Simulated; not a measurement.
# The crystal structure of MnBr₂

MnBr₂ (space group R3̄m, No. 166), with a = 3.739 Å and c = 18.303 Å. Cell and atoms were relaxed with LDA.

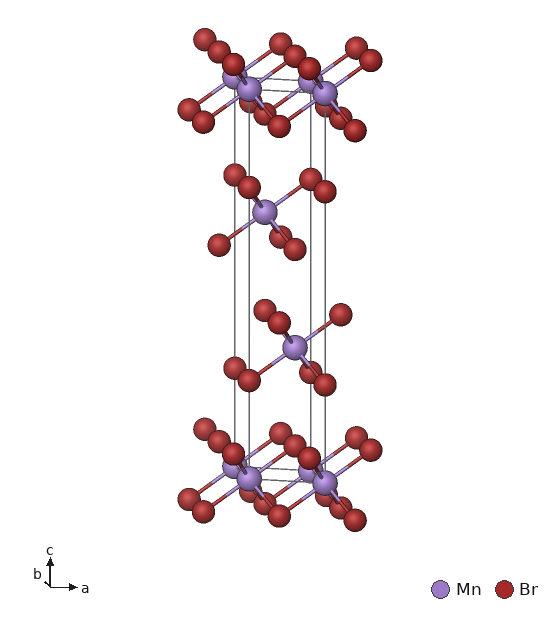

Thin lines mark the conventional cell. Atoms beyond the cell are drawn where they complete the neighbours of those inside.

**How many Br atoms surround each Mn, and how are they arranged?** Six Br, at the corners of an octahedron, 2.62 Å away.

**And seen from Br: to which atoms is it bound?** To three Mn.

**Which formula do these two numbers give?** Each Mn has 6 bonds to Br and each Br has 3 to Mn, so there are 6/3 = 2 Br for each Mn: MnBr₂.

The run says nothing on whether this crystal structure is the stable one.

The run (cell relaxation, LDA, spin-polarised, MnBr2, 3 atoms, k-mesh 9×9×9, cutoff 420 eV) took 20 s on 2 threads of Arm Neoverse V2, shared host.
